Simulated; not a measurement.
# B₂N₂H₈: single points with varied inputs

Aim: run B₂N₂H₈ under a spread of inputs, and see what each costs and gives.

Method: the settings change from run to run; program: unnamed code, Gaussian basis.

**1. The relaxed structure**

The geometry comes from an earlier relaxation with PBE0-D4 in a triple-zeta def2 set; it is a stationary point, not always the lowest conformer.

SMILES `[BH2-]1[NH2+][BH2-][NH2+]1`, 12 atoms, charge 0, spin multiplicity 1.

Atoms are counted from 1 here; the program's logs count them from 0.

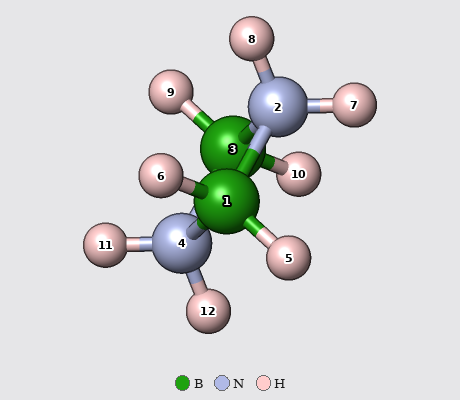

The geometry (boron green, nitrogen light blue, hydrogen pink); atoms are numbered from 1 in the order of the file.

Coordinates:

```
B    -1.0797   -0.0121   -0.2040
N    -0.2041   -0.2236    1.1163
B     1.0925    0.0040    0.2099
N     0.2170    0.2129   -1.1109
H    -1.6759   -1.0139   -0.5131
H    -1.7589    0.9823   -0.1375
H    -0.2772   -1.1398    1.5351
H    -0.3470    0.4672    1.8390
H     1.6854    1.0078    0.5188
H     1.7748   -0.9884    0.1444
H     0.2905    1.1281   -1.5319
H     0.3596   -0.4798   -1.8319
```

**2. B3LYP/def2-TZVPP**

Options: charge +1, multiplicity 2, restricted open-shell orbitals, density fitting with def2-universal-jkfit, D3(BJ) with three-body dispersion.

The input, in.yaml:

```yaml
crystal:
  periodic: [false, false, false]
  atoms:
    - {symbol: B, position_ang: [-1.079748, -0.012066, -0.204024]}
    - {symbol: N, position_ang: [-0.204143, -0.223640, 1.116275]}
    - {symbol: B, position_ang: [1.092532, 0.004008, 0.209937]}
    - {symbol: N, position_ang: [0.217041, 0.212946, -1.110856]}
    - {symbol: H, position_ang: [-1.675861, -1.013891, -0.513147]}
    - {symbol: H, position_ang: [-1.758933, 0.982328, -0.137535]}
    - {symbol: H, position_ang: [-0.277174, -1.139836, 1.535075]}
    - {symbol: H, position_ang: [-0.346987, 0.467236, 1.839049]}
    - {symbol: H, position_ang: [1.685392, 1.007818, 0.518830]}
    - {symbol: H, position_ang: [1.774798, -0.988356, 0.144435]}
    - {symbol: H, position_ang: [0.290503, 1.128053, -1.531926]}
    - {symbol: H, position_ang: [0.359579, -0.479803, -1.831913]}
basis:
  gaussian: {orbitals: def2-TZVPP, fitting: {mean_field: def2-universal-jkfit}}
total_charge: 1
magnetization: {spin_polarized: false, initial_magnetization: 1}
hamiltonian: {xc: {name: B3LYP}, dispersion: d3bjatm}
```

Launch:

```bash
$ dft run in.yaml --threads 4 --pin off --events-out ev --progress --plain --max-ram 10444MiB
```

What it wrote:

```text
Functional definition: B3LYP
  name "B3LYP"
  cite "Stephens, Devlin, Chabalowski & Frisch, J. Phys. Chem. 98, 11623 (1994) doi:10.1021/j100096a001"
  cite "Becke, Phys. Rev. A 38, 3098 (1988) doi:10.1103/PhysRevA.38.3098"
  cite "Lee, Yang & Parr, Phys. Rev. B 37, 785 (1988) doi:10.1103/PhysRevB.37.785"
  cite "Vosko, Wilk & Nusair, Can. J. Phys. 58, 1200 (1980) doi:10.1139/p80-159"
  parameter a0 = 0.2
  parameter ax = 0.72
  parameter ac = 0.81
  exchange = (1 - a0 - ax)*slater_x + ax*b88_x + a0*exact_x
  correlation = (1 - ac)*vwn_rpa_c + ac*lyp_c
448 factors; integrals over basis functions are off by at most 9.3e-1 eV
mean field evaluation 1: about -4438.5805 eV, gradient 9.9e1 eV
mean field evaluation 2: about -4438.5854 eV, gradient 9.9e1 eV
mean field evaluation 4: about -4456.6831 eV, gradient 1.6e1 eV
mean field evaluation 8: about -4457.3061 eV, gradient 1.4e-1 eV
mean field evaluation 16: about -4457.3065 eV, gradient 5.0e-5 eV
mean field evaluation 32: about -4457.2558 eV, gradient 1.1e1 eV
mean field evaluation 64: about -4432.5093 eV, gradient 5.9e1 eV
mean field -4457.52450762 eV, -163.8110042363 hartree, gradient 2.5e-6 eV, S^2 0.750000; 6 other end points of the search recorded, 0 dependent functions left out
reference -4457.52477942 eV, -163.8110142250 hartree; 16, 15 occupied and 220, 221 virtual orbitals, 448 factors
Total energy: -4457.90214435 eV, -163.8248821301 hartree
```

Run time: 51 s. Hardware: 4 threads of Intel Xeon at 2.50GHz, shared host; peak memory 0.59 GiB.

**3. PBE0-DH/def2-TZVP**

Options: charge -1, multiplicity 2, atoms shaken by 0.08 Å, finite nuclei, relativity set to scalar.

The input, in.yaml:

```yaml
crystal:
  periodic: [false, false, false]
  atoms:
    - {symbol: B, position_ang: [-1.080165, -0.047223, -0.183446]}
    - {symbol: N, position_ang: [-0.123040, -0.196876, 1.072175]}
    - {symbol: B, position_ang: [1.000397, -0.053544, 0.171538]}
    - {symbol: N, position_ang: [0.119108, 0.071308, -1.127659]}
    - {symbol: H, position_ang: [-1.753393, -0.942863, -0.453728]}
    - {symbol: H, position_ang: [-1.870254, 1.081990, -0.243804]}
    - {symbol: H, position_ang: [-0.212242, -1.094674, 1.557981]}
    - {symbol: H, position_ang: [-0.435258, 0.388231, 1.935425]}
    - {symbol: H, position_ang: [1.651446, 1.170995, 0.632951]}
    - {symbol: H, position_ang: [1.725960, -0.930159, 0.193216]}
    - {symbol: H, position_ang: [0.411243, 1.118666, -1.539445]}
    - {symbol: H, position_ang: [0.303784, -0.552325, -1.920184]}
basis:
  gaussian: {orbitals: def2-TZVP, nuclear_model: gaussian}
total_charge: -1
magnetization: {spin_polarized: true, initial_magnetization: 1}
hamiltonian: {xc: {name: PBE0-DH}, pseudopotentials: {relativity: scalar}}
output: {forces: true}
```

The command is unchanged.

What it wrote, shortened:

```text
Functional definition: PBE0-DH
  name "PBE0-DH"
  cite "Brémond & Adamo, J. Chem. Phys. 135, 024106 (2011) doi:10.1063/1.3604569"
  cite "Perdew, Burke & Ernzerhof, Phys. Rev. Lett. 77, 3865 (1996) doi:10.1103/PhysRevLett.77.3865"
[...]
1192 factors; integrals over basis functions are off by at most 1.0e-3 eV
[...]
mean field -4456.80923164 eV, -163.7847183289 hartree, gradient 5.5e-6 eV, S^2 0.752880; 4 other end points of the search recorded, 0 dependent functions left out
4 core orbitals not correlated: weight in the atoms' cores, before any rotation towards them, 1.000 or more for the frozen orbitals, at most 0.000 for the correlated occupied ones
reference -4456.80925834 eV, -163.7847193101 hartree; 13, 12 occupied and 155, 156 virtual orbitals, 1192 factors
second order -23.41615718 eV of doubles, -0.00000000 eV of singles
[...]
Atom 2 at     1.000397    -0.053544     0.171538 Å, force     2.588638     3.156843    -0.182909 eV/Å
Atom 3 at     0.119108     0.071308    -1.127659 Å, force     2.546167     2.803026    -1.569642 eV/Å
Atom 4 at    -1.753393    -0.942863    -0.453728 Å, force    -0.820662    -1.219019     0.016221 eV/Å
Atom 5 at    -1.870254     1.081990    -0.243804 Å, force     1.421146    -1.630338     0.514158 eV/Å
Atom 6 at    -0.212242    -1.094674     1.557981 Å, force     0.120595    -0.082017    -0.862564 eV/Å
Atom 7 at    -0.435258     0.388231     1.935425 Å, force     0.987419     0.514950    -1.110901 eV/Å
Atom 8 at     1.651446     1.170995     0.632951 Å, force    -0.887513    -1.884092    -1.410034 eV/Å
Atom 9 at     1.725960    -0.930159     0.193216 Å, force     1.353961    -1.267554    -0.104100 eV/Å
Atom 10 at     0.411243     1.118666    -1.539445 Å, force    -1.129978    -1.628196     0.438358 eV/Å
Atom 11 at     0.303784    -0.552325    -1.920184 Å, force    -0.295610    -0.003449     0.729980 eV/Å
Dipole moment:    -0.043637    -0.621247    -0.046342 e Å
```

It took 78 s on 4 threads of Intel Xeon at 2.50GHz, shared host; peak memory 0.91 GiB.

Largest force 6.054 eV/Å, ⟨S²⟩ 0.753.

**4. revPBE/cc-pVTZ**

Set apart from the defaults: unrestricted orbitals, D4 dispersion.

The input, in.yaml:

```yaml
crystal:
  periodic: [false, false, false]
  atoms:
    - {symbol: B, position_ang: [-1.079748, -0.012066, -0.204024]}
    - {symbol: N, position_ang: [-0.204143, -0.223640, 1.116275]}
    - {symbol: B, position_ang: [1.092532, 0.004008, 0.209937]}
    - {symbol: N, position_ang: [0.217041, 0.212946, -1.110856]}
    - {symbol: H, position_ang: [-1.675861, -1.013891, -0.513147]}
    - {symbol: H, position_ang: [-1.758933, 0.982328, -0.137535]}
    - {symbol: H, position_ang: [-0.277174, -1.139836, 1.535075]}
    - {symbol: H, position_ang: [-0.346987, 0.467236, 1.839049]}
    - {symbol: H, position_ang: [1.685392, 1.007818, 0.518830]}
    - {symbol: H, position_ang: [1.774798, -0.988356, 0.144435]}
    - {symbol: H, position_ang: [0.290503, 1.128053, -1.531926]}
    - {symbol: H, position_ang: [0.359579, -0.479803, -1.831913]}
basis:
  gaussian: {orbitals: cc-pVTZ}
magnetization: {spin_polarized: true, initial_magnetization: 0}
hamiltonian: {xc: {name: revPBE}, dispersion: d4}
```

Same command.

What it wrote:

```text
Functional definition: revPBE
  name "revPBE"
  cite "Zhang & Yang, Phys. Rev. Lett. 80, 890 (1998) doi:10.1103/PhysRevLett.80.890"
  cite "Perdew, Burke & Ernzerhof, Phys. Rev. Lett. 77, 3865 (1996) doi:10.1103/PhysRevLett.77.3865"
  parameter kappa = 1.245
  parameter beta = 0.06672455060314922
  exchange = pbe_x(kappa = kappa, mu = beta*pi^2/3)
  correlation = pbe_c(beta = beta)
1254 factors; their error is unknown
mean field evaluation 1: about -4453.2772 eV, gradient 5.4e1 eV
mean field evaluation 2: about -4424.5512 eV, gradient 9.5e1 eV
mean field evaluation 4: about -4465.5394 eV, gradient 2.0e0 eV
mean field evaluation 8: about -4465.5653 eV, gradient 1.6e-2 eV
mean field evaluation 16: about -4465.5394 eV, gradient 2.5e-5 eV
mean field -4465.53943890 eV, -164.1055475284 hartree, gradient 5.7e-6 eV, S^2 0.000000; 0 other end points of the search recorded, 0 dependent functions left out
reference -4465.53948803 eV, -164.1055493338 hartree; 16, 16 occupied and 216, 216 virtual orbitals, 1254 factors
Total energy: -4466.25497067 eV, -164.1318428358 hartree
```

It took 14 s on 4 threads of Intel Xeon at 2.50GHz, shared host.

⟨S²⟩ 0.000.

**5. RPBE/aug-cc-pVDZ**

Set apart from the defaults: multiplicity 3, a grid of angular degree 11, high accuracy, the search for lower states set to light.

Edit in.yaml of step 4 so:

```diff
@@ -16,4 +16,7 @@
 basis:
-  gaussian: {orbitals: cc-pVTZ}
-magnetization: {spin_polarized: true, initial_magnetization: 0}
-hamiltonian: {xc: {name: revPBE}, dispersion: d4}
+  gaussian: {orbitals: aug-cc-pVDZ, final_grid: {core_spheres: 5, valence_spheres: 4, degree: 11}}
+magnetization: {spin_polarized: true, initial_magnetization: 2}
+hamiltonian: {xc: {name: RPBE}}
+accuracy: high
+scf: {lower_state_search: light}
+output: {forces: true}
```

Same command.

What it wrote, shortened:

```text
Functional definition: RPBE
  name "RPBE"
  cite "Hammer, Hansen & Nørskov, Phys. Rev. B 59, 7413 (1999) doi:10.1103/PhysRevB.59.7413"
  cite "Perdew, Burke & Ernzerhof, Phys. Rev. Lett. 77, 3865 (1996) doi:10.1103/PhysRevLett.77.3865"
[...]
3263 factors; integrals over basis functions are off by at most 3.3e-9 eV
[...]
mean field -4459.94972876 eV, -163.9001294694 hartree, gradient 6.5e-8 eV, S^2 2.002447; 13 other end points of the search recorded, 0 dependent functions left out
[...]
reference -4459.94973387 eV, -163.9001296573 hartree; 17, 15 occupied and 147, 149 virtual orbitals, 3263 factors
Total energy: -4459.94973387 eV, -163.9001296573 hartree
Atom 0 at    -1.079748    -0.012066    -0.204024 Å, force     0.578524     0.021254     0.113581 eV/Å
Atom 1 at    -0.204143    -0.223640     1.116275 Å, force    -0.109213    -0.115925     0.577627 eV/Å
Atom 2 at     1.092532     0.004008     0.209937 Å, force    -0.579990     0.012683    -0.107206 eV/Å
Atom 3 at     0.217041     0.212946    -1.110856 Å, force     0.109438     0.110731    -0.578603 eV/Å
Atom 4 at    -1.675861    -1.013891    -0.513147 Å, force     0.375463    -0.796556    -0.085135 eV/Å
Atom 5 at    -1.758933     0.982328    -0.137535 Å, force     0.310383     0.796765     0.214880 eV/Å
Atom 6 at    -0.277174    -1.139836     1.535075 Å, force    -0.068639    -1.303500     0.410867 eV/Å
Atom 7 at    -0.346987     0.467236     1.839049 Å, force    -0.169934     1.046277     0.851009 eV/Å
Atom 8 at     1.685392     1.007818     0.518830 Å, force    -0.379004     0.791660     0.083523 eV/Å
Atom 9 at     1.774798    -0.988356     0.144435 Å, force    -0.306422    -0.801599    -0.215096 eV/Å
Atom 10 at     0.290503     1.128053    -1.531926 Å, force     0.068844     1.293751    -0.411410 eV/Å
Atom 11 at     0.359579    -0.479803    -1.831913 Å, force     0.170551    -1.055541    -0.854038 eV/Å
Dipole moment:    -0.001025     0.023723     0.004457 e Å
```

Wall time 2.6 min (4 threads of Intel Xeon at 2.50GHz, shared host); peak memory 0.84 GiB.

Largest force 1.368 eV/Å, dipole 0.12 D, ⟨S²⟩ 2.002.

**6. B97M-V/ANO-RCC-VTZP**

Edit in.yaml of step 5 so:

```diff
@@ -16,7 +16,4 @@
 basis:
-  gaussian: {orbitals: aug-cc-pVDZ, final_grid: {core_spheres: 5, valence_spheres: 4, degree: 11}}
-magnetization: {spin_polarized: true, initial_magnetization: 2}
-hamiltonian: {xc: {name: RPBE}}
-accuracy: high
-scf: {lower_state_search: light}
+  gaussian: {orbitals: ANO-RCC-VTZP}
+hamiltonian: {xc: {name: B97M-V}}
 output: {forces: true}
```

Same command.

What it wrote, shortened:

```text
Functional definition: B97M-V
  name "B97M-V"
  cite "Mardirossian & Head-Gordon, J. Chem. Phys. 142, 074111 (2015) doi:10.1063/1.4907719"
  cite "Becke, J. Chem. Phys. 107, 8554 (1997) doi:10.1063/1.475007"
  cite "Vydrov & Van Voorhis, J. Chem. Phys. 133, 244103 (2010) doi:10.1063/1.3521275"
  # Of w^i u^j: cxij and so on, Table III.
[...]
  gx(w, u) = cx00 + cx01*u + cx02*u^2 + (cx10 + cx11*u)*w
  gss(w, u) = css00 + css02*u^2 + css10*w + (css32*w^3 + css42*w^4)*u^2
  gos(w, u) = cos00 + cos01*u + cos03*u^3 + cos10*w + cos32*w^3*u^2
[...]
      + integral(e_c_pw_mod_opposite_spin*gos(b97_w_opposite, b97_u_opposite)) + vv10(b, c)
1490 factors; their error is unknown
[...]
mean field -4469.37400172 eV, -164.2464651125 hartree, gradient 1.9e-5 eV, S^2 0.000000; 0 other end points of the search recorded, 0 dependent functions left out
[...]
Atom 2 at     1.092532     0.004008     0.209937 Å, force     0.127265     0.001191     0.024302 eV/Å
Atom 3 at     0.217041     0.212946    -1.110856 Å, force     0.032192     0.032962    -0.170284 eV/Å
Atom 4 at    -1.675861    -1.013891    -0.513147 Å, force     0.036761     0.064088     0.019529 eV/Å
Atom 5 at    -1.758933     0.982328    -0.137535 Å, force     0.042005    -0.063700    -0.004556 eV/Å
Atom 6 at    -0.277174    -1.139836     1.535075 Å, force     0.009439     0.243985    -0.058938 eV/Å
Atom 7 at    -0.346987     0.467236     1.839049 Å, force     0.028890    -0.203877    -0.143811 eV/Å
Atom 8 at     1.685392     1.007818     0.518830 Å, force    -0.036476    -0.064286    -0.019488 eV/Å
Atom 9 at     1.774798    -0.988356     0.144435 Å, force    -0.042273     0.063508     0.004441 eV/Å
Atom 10 at     0.290503     1.128053    -1.531926 Å, force    -0.009552    -0.243773     0.059715 eV/Å
Atom 11 at     0.359579    -0.479803    -1.831913 Å, force    -0.028808     0.204365     0.143165 eV/Å
Dipole moment:     0.000066    -0.001519    -0.000285 e Å
```

Wall time 31 s (4 threads of Intel Xeon at 2.50GHz, shared host).

Largest force 0.251 eV/Å, dipole 0.01 D.

(Continued in part 2 of 2.)
